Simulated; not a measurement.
# Geometry relaxation of CH7FGaN (part 1 of 2)

System: CH7FGaN.
Method: RKS PBE0-D4/def2-TZVP.

The geometry is a transition state displaced along its imaginary mode. The reaction was set up to form Ga1–F6 and H2–H5 and to break Ga1–H2 and H5–F6 (atoms counted from 1 in the order of the input); sticks are drawn by distance alone. Figures and captions count atoms from 1; the log counts them from 0 in places.

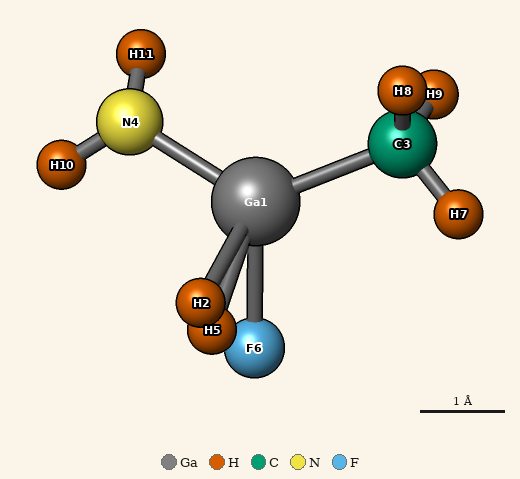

Fig. 1: The input geometry (ball-and-stick view, seen at a tilt; atoms are numbered from 1 in the order of the input). Sticks mark near contacts. Bond lengths as drawn: C–Ga 1.96 Å, C–H 1.09 Å, F–Ga 1.84 Å, Ga–H 1.83 to 1.94 Å, Ga–N 1.84 Å, H–H 0.63 Å and H–N 1.01 Å.

The input:
```yaml
crystal:
  periodic: [false, false, false]
  atoms:
    - {symbol: Ga, position_ang: [0.075242, -0.179613, 0.183194]}
    - {symbol: H, position_ang: [1.130202, 0.928562, 1.379704]}
    - {symbol: C, position_ang: [0.161791, 0.534783, -1.635189]}
    - {symbol: N, position_ang: [-1.423692, -0.554655, 1.187263]}
    - {symbol: H, position_ang: [1.404316, 0.366466, 1.312107]}
    - {symbol: F, position_ang: [1.596611, -1.046060, 0.760079]}
    - {symbol: H, position_ang: [1.207666, 0.581348, -1.936694]}
    - {symbol: H, position_ang: [-0.301011, 1.512932, -1.764351]}
    - {symbol: H, position_ang: [-0.355427, -0.174904, -2.287301]}
    - {symbol: H, position_ang: [-1.297117, -0.984998, 2.093676]}
    - {symbol: H, position_ang: [-2.198580, -0.983761, 0.707513]}
basis:
  gaussian: {orbitals: def2-TZVP}
hamiltonian: {xc: pbe0, dispersion: d4}
relax: {f_tol: 0.005, max_steps: 200}
```

Machine: 8 threads of Intel Xeon, 31 GiB of memory available, shared host.

Run as:
```bash
dft run in.yaml --threads 8 --pin off --events-out ev --progress --plain --max-ram 19148MiB
```

Output:
```
Functional definition: PBE0
  name "PBE0"
  cite "Adamo & Barone, J. Chem. Phys. 110, 6158 (1999) doi:10.1063/1.478522"
  cite "Perdew, Burke & Ernzerhof, Phys. Rev. Lett. 77, 3865 (1996) doi:10.1103/PhysRevLett.77.3865"
  parent pbe
  parameter a = 0.25
  parameter kappa = 0.804
  parameter beta = 0.06672455060314922
  exchange = (1 - a)*pbe_x(kappa = kappa, mu = beta*pi^2/3) + a*exact_x
  correlation = pbe_c(beta = beta)
1212 factors; their error is unknown
mean field evaluation 1: about -57712.3952 eV, gradient 8.6e1 eV
mean field evaluation 2: about -57695.6941 eV, gradient 1.2e2 eV
mean field evaluation 4: about -57725.5047 eV, gradient 6.8e0 eV
mean field evaluation 8: about -57725.8026 eV, gradient 3.2e-1 eV
mean field evaluation 16: about -57725.8028 eV, gradient 6.6e-5 eV
mean field -57725.80278174 eV, -2121.3841242745 hartree, gradient 6.6e-5 eV, S^2 0.000000; 0 other end points of the search recorded, 0 dependent functions left out
the calculation of the forces begins
reference -57725.80281351 eV, -2121.3841254419 hartree; 30, 30 occupied and 153, 153 virtual orbitals, 1212 factors
relax step   1: F+E_penalty+E_count = -57725.95800912 eV  Δ(F+E_penalty+E_count) = +0.000e0 eV  max|allowed force component| = 7.459e0 eV/Å  Δτ_max = 0.0000 Å  (27 SCF iters, accepted)
these checks for a lower state are left out or cut short: starts, cluster_reference, orbital_swaps, neighbouring_geometries, increment
1212 factors; their error is unknown
mean field -57726.63453999 eV, -2121.4146908264 hartree, gradient 1.8e-5 eV, S^2 0.000000; 0 other end points of the search recorded, 0 dependent functions left out
[... from here on the field's lines of each further geometry are left out, up to the last ...]
relax step   2: F+E_penalty+E_count = -57726.78952063 eV  Δ(F+E_penalty+E_count) = -8.315e-1 eV  max|allowed force component| = 9.082e-1 eV/Å  Δτ_max = 0.1916 Å  (36 SCF iters, accepted)
relax step   3: F+E_penalty+E_count = -57727.01546737 eV  Δ(F+E_penalty+E_count) = -2.259e-1 eV  max|allowed force component| = 1.007e0 eV/Å  Δτ_max = 0.1703 Å  (29 SCF iters, accepted)
relax step   4: F+E_penalty+E_count = -57727.15934551 eV  Δ(F+E_penalty+E_count) = -1.439e-1 eV  max|allowed force component| = 5.920e-1 eV/Å  Δτ_max = 0.1922 Å  (31 SCF iters, accepted)
relax step   5: F+E_penalty+E_count = -57727.20057478 eV  Δ(F+E_penalty+E_count) = -4.123e-2 eV  max|allowed force component| = 2.294e-1 eV/Å  Δτ_max = 0.1939 Å  (30 SCF iters, accepted)
relax step   6: F+E_penalty+E_count = -57727.21095919 eV  Δ(F+E_penalty+E_count) = -1.038e-2 eV  max|allowed force component| = 1.719e-1 eV/Å  Δτ_max = 0.1672 Å  (30 SCF iters, accepted)
relax step   7: F+E_penalty+E_count = -57727.21602541 eV  Δ(F+E_penalty+E_count) = -5.066e-3 eV  max|allowed force component| = 1.162e-1 eV/Å  Δτ_max = 0.0357 Å  (31 SCF iters, accepted)
relax step   8: F+E_penalty+E_count = -57727.21887314 eV  Δ(F+E_penalty+E_count) = -2.848e-3 eV  max|allowed force component| = 8.952e-2 eV/Å  Δτ_max = 0.0492 Å  (30 SCF iters, accepted)
relax step   9: F+E_penalty+E_count = -57727.21890729 eV  Δ(F+E_penalty+E_count) = -3.415e-5 eV  max|allowed force component| = 2.137e-1 eV/Å  Δτ_max = 0.0591 Å  (30 SCF iters, accepted)
relax step  10: F+E_penalty+E_count = -57727.22318738 eV  Δ(F+E_penalty+E_count) = -4.280e-3 eV  max|allowed force component| = 6.853e-2 eV/Å  Δτ_max = 0.0675 Å  (31 SCF iters, accepted)
relax step  11: F+E_penalty+E_count = -57727.22390145 eV  Δ(F+E_penalty+E_count) = -7.141e-4 eV  max|allowed force component| = 2.927e-2 eV/Å  Δτ_max = 0.0240 Å  (30 SCF iters, accepted)
relax step  12: F+E_penalty+E_count = -57727.22038301 eV  Δ(F+E_penalty+E_count) = +3.518e-3 eV  max|allowed force component| = 3.893e-1 eV/Å  Δτ_max = 0.1175 Å  (31 SCF iters, rejected (line search))
relax step  13: F+E_penalty+E_count = -57727.22466948 eV  Δ(F+E_penalty+E_count) = -7.680e-4 eV  max|allowed force component| = 1.359e-2 eV/Å  Δτ_max = 0.0517 Å  (31 SCF iters, accepted)
relax step  14: F+E_penalty+E_count = -57727.22395940 eV  Δ(F+E_penalty+E_count) = +7.101e-4 eV  max|allowed force component| = 8.910e-2 eV/Å  Δτ_max = 0.0514 Å  (31 SCF iters, rejected (line search))
relax step  15: F+E_penalty+E_count = -57727.22481797 eV  Δ(F+E_penalty+E_count) = -1.485e-4 eV  max|allowed force component| = 5.495e-3 eV/Å  Δτ_max = 0.0154 Å  (31 SCF iters, accepted)
relax step  16: F+E_penalty+E_count = -57727.22486629 eV  Δ(F+E_penalty+E_count) = -4.832e-5 eV  max|allowed force component| = 1.727e-2 eV/Å  Δτ_max = 0.0163 Å  (31 SCF iters, accepted)
relax step  17: F+E_penalty+E_count = -57727.22492099 eV  Δ(F+E_penalty+E_count) = -5.470e-5 eV  max|allowed force component| = 1.562e-2 eV/Å  Δτ_max = 0.0127 Å  (32 SCF iters, accepted)
relax step  18: F+E_penalty+E_count = -57727.22489704 eV  Δ(F+E_penalty+E_count) = +2.395e-5 eV  max|allowed force component| = 6.493e-2 eV/Å  Δτ_max = 0.0616 Å  (30 SCF iters, rejected (line search))
relax step  19: F+E_penalty+E_count = -57727.22506574 eV  Δ(F+E_penalty+E_count) = -1.448e-4 eV  max|allowed force component| = 1.181e-2 eV/Å  Δτ_max = 0.0301 Å  (31 SCF iters, accepted)
relax step  20: F+E_penalty+E_count = -57727.22515947 eV  Δ(F+E_penalty+E_count) = -9.373e-5 eV  max|allowed force component| = 5.333e-2 eV/Å  Δτ_max = 0.0555 Å  (30 SCF iters, accepted)
relax step  21: F+E_penalty+E_count = -57727.22528068 eV  Δ(F+E_penalty+E_count) = -1.212e-4 eV  max|allowed force component| = 3.106e-2 eV/Å  Δτ_max = 0.0056 Å  (32 SCF iters, accepted)
relax step  22: F+E_penalty+E_count = -57727.22530721 eV  Δ(F+E_penalty+E_count) = -2.653e-5 eV  max|allowed force component| = 2.948e-2 eV/Å  Δτ_max = 0.0088 Å  (33 SCF iters, accepted)
relax step  23: F+E_penalty+E_count = -57727.22545166 eV  Δ(F+E_penalty+E_count) = -1.444e-4 eV  max|allowed force component| = 1.167e-2 eV/Å  Δτ_max = 0.0230 Å  (31 SCF iters, accepted)
relax step  24: F+E_penalty+E_count = -57727.22560106 eV  Δ(F+E_penalty+E_count) = -1.494e-4 eV  max|allowed force component| = 3.812e-2 eV/Å  Δτ_max = 0.0529 Å  (30 SCF iters, accepted)
relax step  25: F+E_penalty+E_count = -57727.22570144 eV  Δ(F+E_penalty+E_count) = -1.004e-4 eV  max|allowed force component| = 3.157e-2 eV/Å  Δτ_max = 0.0145 Å  (31 SCF iters, accepted)
relax step  26: F+E_penalty+E_count = -57727.22589469 eV  Δ(F+E_penalty+E_count) = -1.932e-4 eV  max|allowed force component| = 2.069e-2 eV/Å  Δτ_max = 0.0326 Å  (30 SCF iters, accepted)
relax step  27: F+E_penalty+E_count = -57727.22599806 eV  Δ(F+E_penalty+E_count) = -1.034e-4 eV  max|allowed force component| = 5.449e-2 eV/Å  Δτ_max = 0.0584 Å  (30 SCF iters, accepted)
relax step  28: F+E_penalty+E_count = -57727.22615383 eV  Δ(F+E_penalty+E_count) = -1.558e-4 eV  max|allowed force component| = 2.427e-2 eV/Å  Δτ_max = 0.0040 Å  (33 SCF iters, accepted)
relax step  29: F+E_penalty+E_count = -57727.22626492 eV  Δ(F+E_penalty+E_count) = -1.111e-4 eV  max|allowed force component| = 2.738e-3 eV/Å  Δτ_max = 0.0143 Å  (31 SCF iters, accepted)
relax step  30: F+E_penalty+E_count = -57727.22638503 eV  Δ(F+E_penalty+E_count) = -1.201e-4 eV  max|allowed force component| = 3.484e-2 eV/Å  Δτ_max = 0.0611 Å  (31 SCF iters, accepted)
relax step  31: F+E_penalty+E_count = -57727.22651264 eV  Δ(F+E_penalty+E_count) = -1.276e-4 eV  max|allowed force component| = 3.289e-2 eV/Å  Δτ_max = 0.0218 Å  (31 SCF iters, accepted)
relax step  32: F+E_penalty+E_count = -57727.22661551 eV  Δ(F+E_penalty+E_count) = -1.029e-4 eV  max|allowed force component| = 1.987e-2 eV/Å  Δτ_max = 0.0206 Å  (31 SCF iters, accepted)
relax step  33: F+E_penalty+E_count = -57727.22676598 eV  Δ(F+E_penalty+E_count) = -1.505e-4 eV  max|allowed force component| = 2.195e-2 eV/Å  Δτ_max = 0.0421 Å  (30 SCF iters, accepted)
relax step  34: F+E_penalty+E_count = -57727.22685289 eV  Δ(F+E_penalty+E_count) = -8.691e-5 eV  max|allowed force component| = 3.717e-2 eV/Å  Δτ_max = 0.0393 Å  (30 SCF iters, accepted)
relax step  35: F+E_penalty+E_count = -57727.22692409 eV  Δ(F+E_penalty+E_count) = -7.120e-5 eV  max|allowed force component| = 2.326e-2 eV/Å  Δτ_max = 0.0047 Å  (32 SCF iters, accepted)
relax step  36: F+E_penalty+E_count = -57727.22701279 eV  Δ(F+E_penalty+E_count) = -8.870e-5 eV  max|allowed force component| = 1.035e-2 eV/Å  Δτ_max = 0.0312 Å  (31 SCF iters, accepted)
relax step  37: F+E_penalty+E_count = -57727.22707397 eV  Δ(F+E_penalty+E_count) = -6.118e-5 eV  max|allowed force component| = 1.773e-2 eV/Å  Δτ_max = 0.0265 Å  (30 SCF iters, accepted)
relax step  38: F+E_penalty+E_count = -57727.22711235 eV  Δ(F+E_penalty+E_count) = -3.838e-5 eV  max|allowed force component| = 1.528e-2 eV/Å  Δτ_max = 0.0164 Å  (31 SCF iters, accepted)
relax step  39: F+E_penalty+E_count = -57727.22715818 eV  Δ(F+E_penalty+E_count) = -4.583e-5 eV  max|allowed force component| = 1.257e-2 eV/Å  Δτ_max = 0.0188 Å  (31 SCF iters, accepted)
relax step  40: F+E_penalty+E_count = -57727.22720709 eV  Δ(F+E_penalty+E_count) = -4.891e-5 eV  max|allowed force component| = 1.742e-2 eV/Å  Δτ_max = 0.0319 Å  (30 SCF iters, accepted)
relax step  41: F+E_penalty+E_count = -57727.22723046 eV  Δ(F+E_penalty+E_count) = -2.337e-5 eV  max|allowed force component| = 9.657e-3 eV/Å  Δτ_max = 0.0080 Å  (32 SCF iters, accepted)
relax step  42: F+E_penalty+E_count = -57727.22722799 eV  Δ(F+E_penalty+E_count) = +2.462e-6 eV  max|allowed force component| = 9.838e-3 eV/Å  Δτ_max = 0.0184 Å  (31 SCF iters, rejected (line search))
relax step  43: F+E_penalty+E_count = -57727.22724826 eV  Δ(F+E_penalty+E_count) = -1.780e-5 eV  max|allowed force component| = 3.534e-3 eV/Å  Δτ_max = 0.0090 Å  (32 SCF iters, accepted)
relax step  44: F+E_penalty+E_count = -57727.22726605 eV  Δ(F+E_penalty+E_count) = -1.779e-5 eV  max|allowed force component| = 7.840e-3 eV/Å  Δτ_max = 0.0288 Å  (30 SCF iters, accepted)
relax step  45: F+E_penalty+E_count = -57727.22727315 eV  Δ(F+E_penalty+E_count) = -7.107e-6 eV  max|allowed force component| = 7.111e-3 eV/Å  Δτ_max = 0.0094 Å  (32 SCF iters, accepted)
relax step  46: F+E_penalty+E_count = -57727.22728163 eV  Δ(F+E_penalty+E_count) = -8.482e-6 eV  max|allowed force component| = 2.940e-3 eV/Å  Δτ_max = 0.0061 Å  (32 SCF iters, accepted)
the calculation of the forces begins
reference -57727.07977662 eV, -2121.4310529706 hartree; 30, 30 occupied and 153, 153 virtual orbitals, 1212 factors
relax step  47: F+E_penalty+E_count = -57727.22728378 eV  Δ(F+E_penalty+E_count) = -2.142e-6 eV  max|allowed force component| = 2.987e-3 eV/Å  Δτ_max = 0.0092 Å  (32 SCF iters, accepted)
1212 factors; their error is unknown
mean field evaluation 352: about -57727.0797 eV, gradient 3.6e-3 eV
```

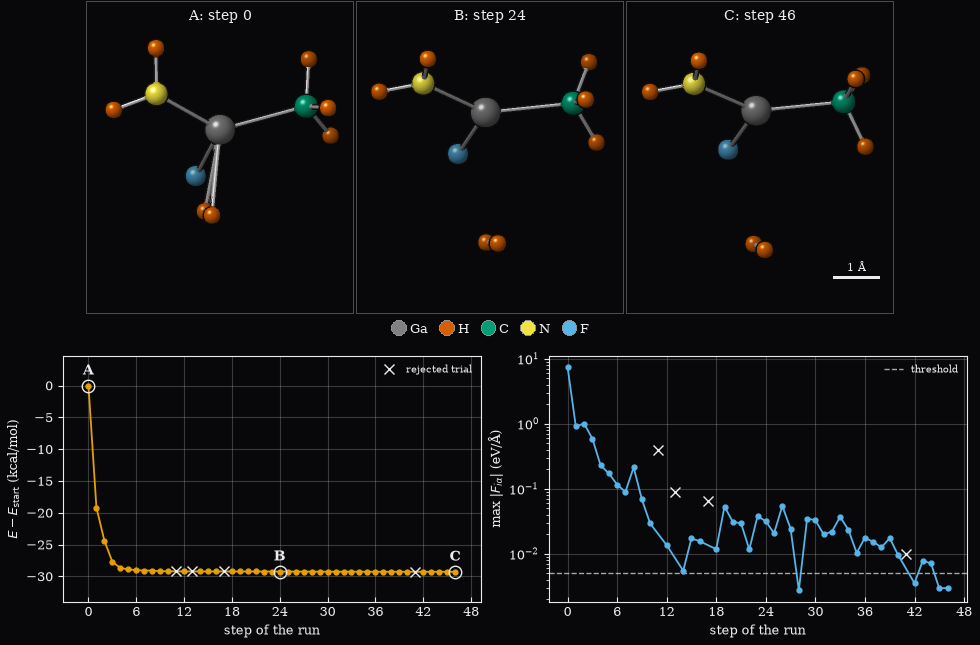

Fig. 2: Frames of the relaxation (ball-and-stick view, seen at a tilt) above the curves, on which the letters mark them (the first geometry is step 0 here and step 1 in the log).

Timing: the PBE0-D4/def2-TZVP run behind this (11 atoms in its input) took 41 s (wall time) on 8 threads of Intel Xeon 6975P-C. The machine was shared with other jobs. The program was a development build.
